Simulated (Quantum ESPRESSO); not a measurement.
# Ru₂Si: crystal structure

Ru₂Si (space group Pnma, No. 62), with a = 5.247 Å, b = 4.002 Å and c = 7.397 Å. This is the relaxed structure, by vdW-DF in Quantum ESPRESSO.

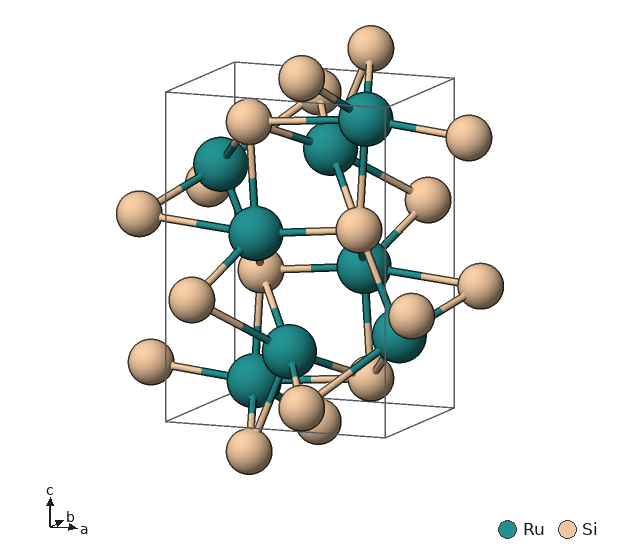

Thin lines mark the conventional cell. Atoms beyond the cell are drawn where they complete the neighbours of those inside.

Of the 8 Ru atoms in the cell, 4 have five Si neighbours, three at 2.45–2.50 Å and two at 2.86 Å, at the corners of a distorted square pyramid. The other 4 have five Si neighbours, four at 2.44–2.50 Å and one at 2.80 Å. Each Si is bound to ten Ru. The bonds link all atoms into one three-dimensional net.

The conventional cell holds 4 formula units in 155.3 Å³, which makes a density of 9.85 g/cm³. The structure is taken as given: this run doesn't tell whether it is the form that the compound takes at room conditions.

Cost of the run (Quantum ESPRESSO's pw.x, cell relaxation, vdW-DF-cx, SiRu2, 12 atoms, k-mesh 4×6×4, cutoff 612.3 eV): 22 min of wall time on 4 MPI ranks of Arm Neoverse V2, shared host.

[This study's Quantum ESPRESSO runs used version 7.5.]
